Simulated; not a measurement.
# Relaxation around Au on the Mg site in MgO

Au on the Mg site in MgO, a crystal with space group Fm3̄m: neutral, in a supercell of 54 atoms whose total spin moment was set to 1 μB. The atoms were relaxed with r²SCAN.

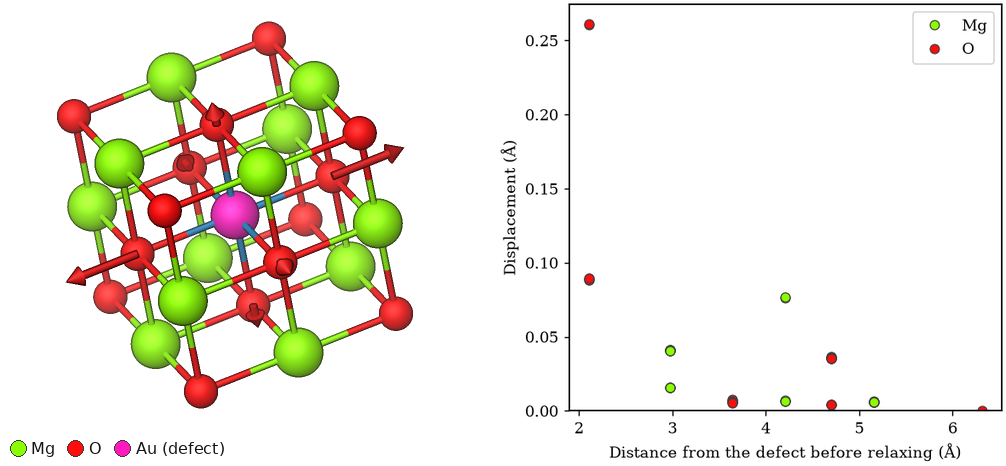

Left: the surroundings of the defect before relaxing, with arrows 6 times as long as the displacements. Right: how far each other atom moves.

The nearest neighbours of the Au atom are six O. Their distance from it grows from 2.10 to 2.25 Å on average. They don't all do so alike: afterwards they lie between 2.19 and 2.36 Å away. The largest displacement of another atom is 0.26 Å; beyond 4.5 Å, half the shortest distance between a defect and its periodic image, no atom moves by more than 0.04 Å.

Run time: 4.6 min on 4 threads of Arm Neoverse V1, shared host (relaxation of atoms, r2SCAN, spin-polarised, Mg26AuO27, 54 atoms, k-mesh 1×1×1, cutoff 500 eV).
